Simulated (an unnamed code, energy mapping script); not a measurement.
# EuGe3Rh: exchange couplings from total energies, part 2 of 3

How strongly do the moments of EuGe3Rh couple under PBEsol+U (1.98 eV)? The plan is to run several orders and fit a Heisenberg model.

PBEsol with U = 1.98 eV on Eu f, ortho-atomic projectors; plane waves, U on orthogonalised atomic orbitals unless named otherwise, collinear spin, no spin–orbit coupling.

So far. Step 4 (Run 1 (parallel; cell A, 10 atoms)): The run ends ferromagnetic.

### Step 5. Compensated +− start in cell A (10 atoms)

This order reverses 2 of the 4 neighbours at 4.41 Å, 4 of the 8 neighbours at 5.92 Å and 4 of the 4 neighbours at 6.24 Å, counted for an average magnetic atom.

Input file input.yaml:

```yaml
crystal:
  lattice:
    - [4.40983394, 0.0, 0.0]
    - [2.20491697, -2.20491697, -5.03500191]
    - [2.20491697, 6.61475091, -5.03500191]
  atoms:
    - { symbol: Eu, position: [0.00195683, 0.997064755, 0.999021585], spin: 7.0 }
    - { symbol: Eu, position: [0.00195683, 0.497064755, 0.499021585], spin: -7.0 }
    - { symbol: Ge, position: [0.74426867, 0.633596995, 0.877865665] }
    - { symbol: Ge, position: [0.74426867, 0.133596995, 0.377865665] }
    - { symbol: Ge, position: [0.24426867, 0.383596995, 0.127865665] }
    - { symbol: Ge, position: [0.24426867, 0.883596995, 0.627865665] }
    - { symbol: Ge, position: [0.58653914, 0.12019129, 0.70673043] }
    - { symbol: Ge, position: [0.58653914, 0.62019129, 0.20673043] }
    - { symbol: Rh, position: [0.3487667, 0.47684995, 0.82561665] }
    - { symbol: Rh, position: [0.3487667, 0.97684995, 0.32561665] }
magnetization:
  spin_polarized: true
kpoints:
  mp_grid: { grid: [7, 7, 7] }
hamiltonian:
  xc: pbesol
  hubbard:
    sites:
      - { species: Eu, l: f, u_eff: 1.98 }
      - { site: 0, l: f, u_eff: 1.98, starting_ns: [{ spin: up, occupation_matrix: eu1_major }, { spin: down, occupation_matrix: eu1_minor }] }
      - { site: 1, l: f, u_eff: 1.98, starting_ns: [{ spin: up, occupation_matrix: eu1_minor }, { spin: down, occupation_matrix: eu1_major }] }
    projectors: ortho-atomic
    occupation_matrices:
      eu1_major:
        matrix:
          - [0.956, 0.0, 0.0, 0.0, 0.0, 0.0, 0.0]
          - [0.0, 0.981, 0.0, 0.0, 0.0, -0.009, 0.0]
          - [0.0, 0.0, 0.981, 0.0, 0.0, 0.0, 0.009]
          - [0.0, 0.0, 0.0, 0.971, 0.0, 0.0, 0.0]
          - [0.0, 0.0, 0.0, 0.0, 0.964, 0.0, 0.0]
          - [0.0, -0.009, 0.0, 0.0, 0.0, 0.97, 0.0]
          - [0.0, 0.0, 0.009, 0.0, 0.0, 0.0, 0.97]
      eu1_minor:
        matrix:
          - [0.003, 0.0, 0.0, 0.0, 0.0, 0.0, 0.0]
          - [0.0, 0.002, 0.0, 0.0, 0.0, 0.001, 0.0]
          - [0.0, 0.0, 0.002, 0.0, 0.0, 0.0, -0.001]
          - [0.0, 0.0, 0.0, 0.004, 0.0, 0.0, 0.0]
          - [0.0, 0.0, 0.0, 0.0, 0.003, 0.0, 0.0]
          - [0.0, 0.001, 0.0, 0.0, 0.0, 0.003, 0.0]
          - [0.0, 0.0, -0.001, 0.0, 0.0, 0.0, 0.003]
scf:
  occupations: { method: fermi_dirac, width: 0.1 }
output:
  eigenvalues: true
  write_density: true
  write_potential: true
  elf: true
  volumetric_format: npy
```

Launch:

```
dft run input.yaml --threads 4 --pin off --max-ram 8192MiB --backend cpu --events-out ev --progress --plain --runs-dir out
```

Numbers of over 12 decimals in the logs are rounded to 6 here.

Log:

```text
[...]
Crystal: 10 atoms, lattice volume = 195.828 Å³
Basis set: ecut = 420 eV, 3837 PW (Γ)
Bands: 100, of which v1, the nominal top of the filled ones, is band 76 counted from 1 (75 counted from 0)
Symmetry: 2 space group operations
[...]
k-points: 100 of 343 (time reversal used)
[...]
Starting moments: Σ|m| = 14 μB on 2 of 10 sites
Starting magnetic order: antiferromagnet; a translation exchanges its spin sublattices: spin-degenerate at every k-point
[...]
SCF iter   1: F=—  HF=-55531.244915 eV  |F-HF|=—  |Δ(HF+E_count)|=         —  Δρ=1.84e-1 (↑1.84e-1 ↓1.84e-1)  dr2=1.25e1  dr2_m=5.83e1  M=0.000 μB ∫|m|=14.958 μB  β_m=1.00  ethr=3.10e-3  ⟨swp⟩=5.9  Hψ=33408  notcnv=0  defer=38
[...]
SCF iter  11: F=—  HF=-55533.957386 eV  |F-HF|=—  |Δ(HF+E_count)|=   2.61e-2  Δρ=2.97e-4 (↑2.97e-4 ↓2.97e-4)  dr2=6.11e-4  dr2_m=3.68e-5  M=0.000 μB ∫|m|=14.054 μB  β_m=0.30  ethr=3.56e-7  ⟨swp⟩=2.0  Hψ=15576  notcnv=0  defer=1213
[...]
spin-set hold released at iteration 11 (site moments contracting): the magnetisation degrees of freedom join the quasi-Newton model from the next iteration; the mixer history was flushed
SCF iter  12: F=—  HF=-55533.969089 eV  |F-HF|=—  |Δ(HF+E_count)|=   1.17e-2  Δρ=2.17e-4 (↑2.17e-4 ↓2.17e-4)  dr2=1.04e-5  dr2_m=8.21e-5  M=0.000 μB ∫|m|=14.046 μB  β_m=0.56  ethr=3.56e-7  ⟨swp⟩=2.0  Hψ=12614  notcnv=0  defer=1213
[...]
SCF iter  19: F=-55533.980982 eV  HF=-55533.980982 eV  |F-HF|=4.89e-9  |Δ(HF+E_count)|=   3.06e-9  Δρ=7.44e-7 (↑7.44e-7 ↓7.44e-7)  dr2=2.56e-9  dr2_m=3.96e-10  M=0.000 μB ∫|m|=14.045 μB  ethr=6.58e-11  ⟨swp⟩=3.3  Hψ=20918  notcnv=0
SCF 1 converged in 19 iterations: F = -55533.980982 eV  dr2 = 2.56e-9
[...]
SCF converged after 19 iterations
Magnetization: 0.0000 μB (76.0000 up, 76.0000 down)
Absolute magnetization: 14.0458 μB (∫|ρ↑−ρ↓|, with the PAW one-centre terms)
[...]
Per-site moments (μB) at R_I (Å): [(6.771457, 1.333389), (-6.771457, 1.333389), (-0.00418956, 1.007800), (0.00418956, 1.007800), (-0.00174352, 1.007800), (0.00174352, 1.007800), (0.00139173, 0.987677), (-0.00139173, 0.987677), (-0.00294491, 0.987677), (0.00294491, 0.987677)]
Free energy (F): -55533.980982 eV
[...]
Internal energy: -55533.820520 eV  (E = F + TS)
E sigma→0 (E₀):  -55533.900751 eV
Entropy (-TS):   -0.160462 eV (-16.046 meV/atom)
Fermi energy:    13.231178 eV
[...]
--- Specified on-site occupations, and those of the state reported ---
  electrons in the specified blocks: 13.6260 specified, 13.6324 found
[...]
--- Band table (eV; the first three rows and the last of 200) ---
  k-point 0 ↑: bands = [... 72 lower, 12.6451, 12.6783, 12.7256, 13.5078, 14.0377, 14.0605, 14.0851, 14.6439, ... 20 higher]
  k-point 1 ↑: bands = [... 72 lower, 12.6581, 12.6772, 12.7236, 13.3400, 13.6679, 13.9289, 14.0078, 14.7310, ... 20 higher]
  k-point 2 ↑: bands = [... 72 lower, 12.6656, 12.7092, 12.7271, 13.0882, 13.1985, 13.6936, 13.8423, 14.8970, ... 20 higher]
  k-point 99 ↓: bands = [... 72 lower, 12.6447, 12.6596, 12.6872, 12.7458, 13.4139, 14.3354, 15.1741, 15.2393, ... 20 higher]
Occupation matrices written to <dir>
```

Wall time 3 min (4 threads of Intel Xeon at 2.70GHz, shared host); peak memory 2.9 GiB.

Spin moment in the sphere by atom:

```
atom  spin moment in the sphere (μB)
 Eu1                            6.77
 Eu2                           -6.77
 Ge3                            0.00
 Ge4                            0.00
 Ge5                            0.00
 Ge6                            0.00
 Ge7                            0.00
 Ge8                            0.00
 Rh9                            0.00
Rh10                            0.00
```

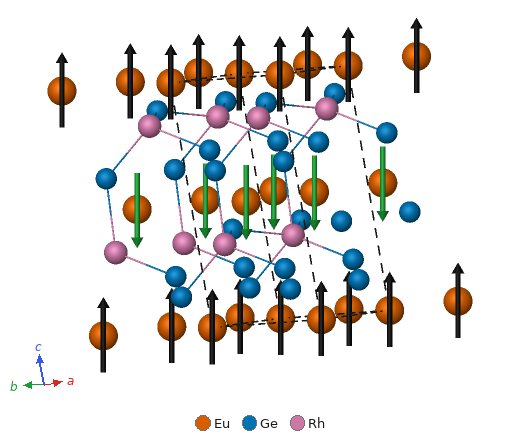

Spin moment in the sphere as arrows, the longest 6.77 μB. Up and down stand for the sign. Arrows give size and sign along the axis of quantisation, drawn up and down the page. The two directions have two colours. 2×2×1 cells are drawn. Some periodic images of atoms are drawn too.

The run ends antiferromagnetic, 4.98 meV a magnetic atom below the parallel order of its cell (energies taken at zero occupation width, not the printed F).

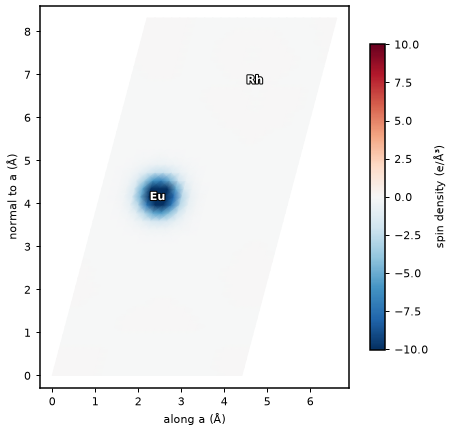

Spin density in the ac plane at fractional y = 0.477, with atoms of Eu and Rh within 0.2 Å of it. The map starts off the cell's origin, so that atoms lie inside it.

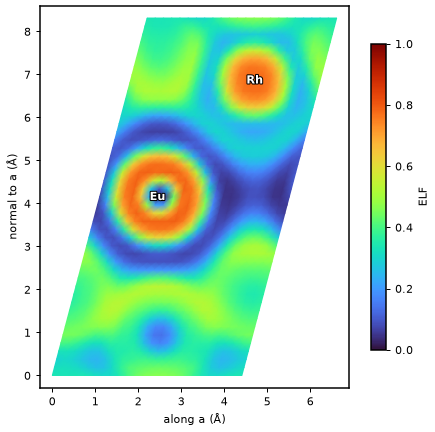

ELF in the ac plane at fractional y = 0.477, with atoms of Eu and Rh within 0.2 Å of it. It is the smooth field of the valence electrons, not physical close to the nuclei. The map starts off the cell's origin, so that atoms lie inside it.

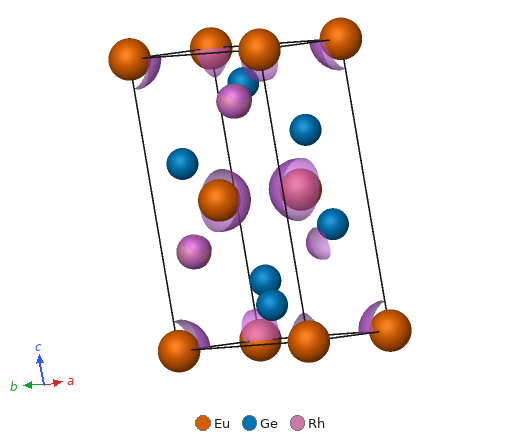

Surface of ELF = 0.72.

### Step 6. Run 3 (parallel; cell B, 10 atoms)

The parallel order again, as the reference for this cell.

This run holds the same structure in another cell (b 5.922 → 4.410 Å, c 8.600 → 10.070 Å, α 72.1 → 90.0°, β 75.1 → 90.0°, γ 68.1 → 90.0°).

Input file input.yaml:

```yaml
crystal:
  lattice:
    - [0.0, -4.40983394, 0.0]
    - [-4.40983394, 0.0, 0.0]
    - [0.0, 0.0, -10.07000382]
  atoms:
    - { symbol: Eu, position: [0.5, 0.5, 0.49804317], spin: 7.0 }
    - { symbol: Eu, position: [0.0, 0.0, 0.99804317], spin: 7.0 }
    - { symbol: Ge, position: [0.5, 0.0, 0.25573133] }
    - { symbol: Ge, position: [0.0, 0.5, 0.75573133] }
    - { symbol: Ge, position: [0.0, 0.5, 0.25573133] }
    - { symbol: Ge, position: [0.5, 0.0, 0.75573133] }
    - { symbol: Ge, position: [0.5, 0.5, 0.91346086] }
    - { symbol: Ge, position: [0.0, 0.0, 0.41346086] }
    - { symbol: Rh, position: [0.5, 0.5, 0.1512333] }
    - { symbol: Rh, position: [0.0, 0.0, 0.6512333] }
magnetization:
  spin_polarized: true
kpoints:
  mp_grid: { grid: [6, 6, 3] }
hamiltonian:
  xc: pbesol
  hubbard:
    sites:
      - { species: Eu, l: f, u_eff: 1.98 }
      - { site: 0, l: f, u_eff: 1.98, starting_ns: [{ spin: up, occupation_matrix: eu1_major }, { spin: down, occupation_matrix: eu1_minor }] }
      - { site: 1, l: f, u_eff: 1.98, starting_ns: [{ spin: up, occupation_matrix: eu1_major }, { spin: down, occupation_matrix: eu1_minor }] }
    projectors: ortho-atomic
    occupation_matrices:
      eu1_major:
        matrix:
          - [0.956, 0.0, 0.0, 0.0, 0.0, 0.0, 0.0]
          - [0.0, 0.981, 0.0, 0.0, 0.0, -0.009, 0.0]
          - [0.0, 0.0, 0.981, 0.0, 0.0, 0.0, 0.009]
          - [0.0, 0.0, 0.0, 0.971, 0.0, 0.0, 0.0]
          - [0.0, 0.0, 0.0, 0.0, 0.964, 0.0, 0.0]
          - [0.0, -0.009, 0.0, 0.0, 0.0, 0.97, 0.0]
          - [0.0, 0.0, 0.009, 0.0, 0.0, 0.0, 0.97]
      eu1_minor:
        matrix:
          - [0.003, 0.0, 0.0, 0.0, 0.0, 0.0, 0.0]
          - [0.0, 0.002, 0.0, 0.0, 0.0, 0.001, 0.0]
          - [0.0, 0.0, 0.002, 0.0, 0.0, 0.0, -0.001]
          - [0.0, 0.0, 0.0, 0.004, 0.0, 0.0, 0.0]
          - [0.0, 0.0, 0.0, 0.0, 0.003, 0.0, 0.0]
          - [0.0, 0.001, 0.0, 0.0, 0.0, 0.003, 0.0]
          - [0.0, 0.0, -0.001, 0.0, 0.0, 0.0, 0.003]
scf:
  occupations: { method: fermi_dirac, width: 0.1 }
output:
  eigenvalues: true
```

Log:

```text
[...]
Crystal: 10 atoms, lattice volume = 195.828 Å³
Basis set: ecut = 420 eV, 3865 PW (Γ)
Bands: 100, of which v1, the nominal top of the filled ones, is band 76 counted from 1 (75 counted from 0)
Symmetry: 16 space group operations
[...]
k-points: 20 of 108 (time reversal used)
[...]
Starting moments: Σ|m| = 14 μB on 2 of 10 sites
[...]
k-point 1 ↑: bands = [... 72 lower, 12.6671, 12.6675, 12.6675, 12.6764, 12.7087, 12.7397, 12.7397, 12.7448, ... 20 higher]
  k-point 2 ↑: bands = [... 72 lower, 12.6111, 12.6515, 12.6605, 12.6627, 12.7049, 12.7384, 12.7412, 12.7429, ... 20 higher]
  k-point 19 ↓: bands = [... 72 lower, 16.6625, 16.6625, 17.0436, 17.0436, 18.0632, 18.0632, 18.1170, 18.1170, ... 20 higher]
Occupation matrices written to <dir>
[key lines of the parts left out:]
SCF converged after 19 iterations
Magnetization: 13.6605 μB (82.8303 up, 69.1697 down)
Free energy (F): -55533.962263 eV
Fermi energy:    13.224040 eV
```

It took 57 s on 4 threads; peak memory 1.2 GiB; 3.5 min of CPU time.

The run ends ferromagnetic. For each magnetic atom its energy differs from the parallel run of the first cell by 7.09 meV, an error that one common reference would have brought in.

### Step 7. Run 4 (compensated +−; cell B, 10 atoms)

This order reverses 0 of the 4 neighbours at 4.41 Å, 8 of the 8 neighbours at 5.92 Å and 0 of the 4 neighbours at 6.24 Å, counted for an average magnetic atom.

input.yaml, as its differences from that of step 6:

```diff
@@ -7,3 +7,3 @@
     - { symbol: Eu, position: [0.5, 0.5, 0.49804317], spin: 7.0 }
-    - { symbol: Eu, position: [0.0, 0.0, 0.99804317], spin: 7.0 }
+    - { symbol: Eu, position: [0.0, 0.0, 0.99804317], spin: -7.0 }
     - { symbol: Ge, position: [0.5, 0.0, 0.25573133] }
@@ -26,3 +26,3 @@
       - { site: 0, l: f, u_eff: 1.98, starting_ns: [{ spin: up, occupation_matrix: eu1_major }, { spin: down, occupation_matrix: eu1_minor }] }
-      - { site: 1, l: f, u_eff: 1.98, starting_ns: [{ spin: up, occupation_matrix: eu1_major }, { spin: down, occupation_matrix: eu1_minor }] }
+      - { site: 1, l: f, u_eff: 1.98, starting_ns: [{ spin: up, occupation_matrix: eu1_minor }, { spin: down, occupation_matrix: eu1_major }] }
     projectors: ortho-atomic
```

Log:

```text
[...]
Crystal: 10 atoms, lattice volume = 195.828 Å³
Basis set: ecut = 420 eV, 3865 PW (Γ)
Bands: 100, of which v1, the nominal top of the filled ones, is band 76 counted from 1 (75 counted from 0)
Symmetry: 8 space group operations
[...]
k-points: 20 of 108 (time reversal used)
[...]
Starting moments: Σ|m| = 14 μB on 2 of 10 sites
[...]
k-point 1 ↑: bands = [... 72 lower, 12.6928, 12.7259, 12.8368, 14.4371, 14.4371, 14.5811, 14.7605, 14.8976, ... 20 higher]
  k-point 2 ↑: bands = [... 72 lower, 12.7022, 12.7255, 12.9459, 13.5172, 13.9979, 14.0898, 15.0153, 15.3300, ... 20 higher]
  k-point 19 ↓: bands = [... 72 lower, 12.6475, 12.6580, 12.6580, 12.6812, 12.7062, 15.2169, 15.4482, 16.5904, ... 20 higher]
Occupation matrices written to <dir>
[key lines of the parts left out:]
SCF converged after 19 iterations
Magnetization: 0.0000 μB (76.0000 up, 76.0000 down)
Free energy (F): -55533.971340 eV
Fermi energy:    13.224858 eV
```

It took 34 s on 4 threads; peak memory 1.1 GiB; 2.1 min of CPU time.

The run ends antiferromagnetic, 5.53 meV a magnetic atom below the parallel order of its cell (energies taken at zero occupation width, not the printed F).

### Step 8. Order 5: parallel, cell C of 10 atoms

The parallel order again, as the reference for this cell.

This run holds the same structure in another cell (a 4.410 → 5.922 Å, b 4.410 → 5.922 Å, c 10.070 → 6.236 Å, γ 90.0 → 116.5°).

Input file input.yaml:

```yaml
crystal:
  lattice:
    - [2.20491697, -2.20491697, -5.03500191]
    - [2.20491697, -2.20491697, 5.03500191]
    - [-4.40983394, -4.40983394, 0.0]
  atoms:
    - { symbol: Eu, position: [0.49804317, 0.50195683, 0.5], spin: 7.0 }
    - { symbol: Eu, position: [0.99804317, 0.00195683, 0.0], spin: 7.0 }
    - { symbol: Ge, position: [0.50573133, 0.99426867, 0.25] }
    - { symbol: Ge, position: [0.00573133, 0.49426867, 0.75] }
    - { symbol: Ge, position: [0.00573133, 0.49426867, 0.25] }
    - { symbol: Ge, position: [0.50573133, 0.99426867, 0.75] }
    - { symbol: Ge, position: [0.91346086, 0.08653914, 0.5] }
    - { symbol: Ge, position: [0.41346086, 0.58653914, 0.0] }
    - { symbol: Rh, position: [0.1512333, 0.8487667, 0.5] }
    - { symbol: Rh, position: [0.6512333, 0.3487667, 0.0] }
magnetization:
  spin_polarized: true
kpoints:
  mp_grid: { grid: [5, 5, 5] }
hamiltonian:
  xc: pbesol
  hubbard:
    sites:
      - { species: Eu, l: f, u_eff: 1.98 }
      - { site: 0, l: f, u_eff: 1.98, starting_ns: [{ spin: up, occupation_matrix: eu1_major }, { spin: down, occupation_matrix: eu1_minor }] }
      - { site: 1, l: f, u_eff: 1.98, starting_ns: [{ spin: up, occupation_matrix: eu1_major }, { spin: down, occupation_matrix: eu1_minor }] }
    projectors: ortho-atomic
    occupation_matrices:
      eu1_major:
        matrix:
          - [0.956, 0.0, 0.0, 0.0, 0.0, 0.0, 0.0]
          - [0.0, 0.981, 0.0, 0.0, 0.0, -0.009, 0.0]
          - [0.0, 0.0, 0.981, 0.0, 0.0, 0.0, 0.009]
          - [0.0, 0.0, 0.0, 0.971, 0.0, 0.0, 0.0]
          - [0.0, 0.0, 0.0, 0.0, 0.964, 0.0, 0.0]
          - [0.0, -0.009, 0.0, 0.0, 0.0, 0.97, 0.0]
          - [0.0, 0.0, 0.009, 0.0, 0.0, 0.0, 0.97]
      eu1_minor:
        matrix:
          - [0.003, 0.0, 0.0, 0.0, 0.0, 0.0, 0.0]
          - [0.0, 0.002, 0.0, 0.0, 0.0, 0.001, 0.0]
          - [0.0, 0.0, 0.002, 0.0, 0.0, 0.0, -0.001]
          - [0.0, 0.0, 0.0, 0.004, 0.0, 0.0, 0.0]
          - [0.0, 0.0, 0.0, 0.0, 0.003, 0.0, 0.0]
          - [0.0, 0.001, 0.0, 0.0, 0.0, 0.003, 0.0]
          - [0.0, 0.0, -0.001, 0.0, 0.0, 0.0, 0.003]
scf:
  occupations: { method: fermi_dirac, width: 0.1 }
output:
  eigenvalues: true
```

Log:

```text
[...]
Crystal: 10 atoms, lattice volume = 195.828 Å³
Basis set: ecut = 420 eV, 3827 PW (Γ)
Bands: 100, of which v1, the nominal top of the filled ones, is band 76 counted from 1 (75 counted from 0)
Symmetry: 8 space group operations
[...]
k-points: 27 of 125 (time reversal used)
[...]
Starting moments: Σ|m| = 14 μB on 2 of 10 sites
[...]
k-point 1 ↑: bands = [... 72 lower, 12.5842, 12.5854, 12.5895, 12.6348, 12.6424, 12.6539, 12.6732, 12.6861, ... 20 higher]
  k-point 2 ↑: bands = [... 72 lower, 12.5801, 12.5959, 12.5962, 12.6176, 12.6463, 12.6715, 12.6835, 12.7036, ... 20 higher]
  k-point 26 ↓: bands = [... 72 lower, 14.9908, 15.2482, 16.0737, 16.1086, 16.3840, 16.5853, 17.2367, 17.4524, ... 20 higher]
Occupation matrices written to <dir>
[key lines of the parts left out:]
SCF converged after 24 iterations
Magnetization: 13.6211 μB (82.8105 up, 69.1895 down)
Free energy (F): -55533.960005 eV
Fermi energy:    13.219217 eV
```

Elapsed: 1.8 min, on 4 threads; peak memory 1.4 GiB.

The run ends ferromagnetic. For each magnetic atom its energy differs from the parallel run of the first cell by 8.45 meV, an error that one common reference would have brought in.

### Step 9. Order 6: compensated +−, cell C of 10 atoms

This order reverses 4 of the 4 neighbours at 4.41 Å, 4 of the 8 neighbours at 5.92 Å and 0 of the 4 neighbours at 6.24 Å, counted for an average magnetic atom.

input.yaml, as its differences from that of step 8:

```diff
@@ -7,3 +7,3 @@
     - { symbol: Eu, position: [0.49804317, 0.50195683, 0.5], spin: 7.0 }
-    - { symbol: Eu, position: [0.99804317, 0.00195683, 0.0], spin: 7.0 }
+    - { symbol: Eu, position: [0.99804317, 0.00195683, 0.0], spin: -7.0 }
     - { symbol: Ge, position: [0.50573133, 0.99426867, 0.25] }
@@ -26,3 +26,3 @@
       - { site: 0, l: f, u_eff: 1.98, starting_ns: [{ spin: up, occupation_matrix: eu1_major }, { spin: down, occupation_matrix: eu1_minor }] }
-      - { site: 1, l: f, u_eff: 1.98, starting_ns: [{ spin: up, occupation_matrix: eu1_major }, { spin: down, occupation_matrix: eu1_minor }] }
+      - { site: 1, l: f, u_eff: 1.98, starting_ns: [{ spin: up, occupation_matrix: eu1_minor }, { spin: down, occupation_matrix: eu1_major }] }
     projectors: ortho-atomic
```

Log:

```text
[...]
Crystal: 10 atoms, lattice volume = 195.828 Å³
Basis set: ecut = 420 eV, 3827 PW (Γ)
Bands: 100, of which v1, the nominal top of the filled ones, is band 76 counted from 1 (75 counted from 0)
Symmetry: 4 space group operations
[...]
k-points: 27 of 125 (time reversal used)
[...]
Starting moments: Σ|m| = 14 μB on 2 of 10 sites
[...]
k-point 1 ↑: bands = [... 72 lower, 12.5956, 12.6747, 12.6926, 12.7333, 13.1886, 13.4711, 15.0552, 15.5461, ... 20 higher]
  k-point 2 ↑: bands = [... 72 lower, 12.6013, 12.6644, 12.7049, 12.7301, 12.7818, 13.5424, 15.0374, 15.1493, ... 20 higher]
  k-point 26 ↓: bands = [... 72 lower, 12.6885, 13.1064, 13.1876, 13.2915, 13.6534, 14.1520, 14.7619, 14.9880, ... 20 higher]
Occupation matrices written to <dir>
[key lines of the parts left out:]
SCF converged after 19 iterations
Magnetization: -0.0000 μB (76.0000 up, 76.0000 down)
Free energy (F): -55533.965466 eV
Fermi energy:    13.227078 eV
```

Wall time 70 s (4 threads); peak memory 1.4 GiB; 4.2 min of CPU time.

The run ends antiferromagnetic, 2.50 meV a magnetic atom below the parallel order of its cell (energies taken at zero occupation width, not the printed F).

[end of part 2 of 3]

[Logs and program files are shortened in this print: banners, set-up blocks, solver, clock and traceback lines can be left out without a mark of their own.]

[Logs are printed without paths, hosts, clocks, repeated set-up lines and the standing remarks that a program may print on its own settings, such as how far it seeks lower states.]

[Hosts, paths, dates, database ids (printed as entryN), source tags and the programs' standing remarks are cut or masked in the printed files.]

[Where a cell is said to come from a database of computed structures, the database is the Materials Project.]
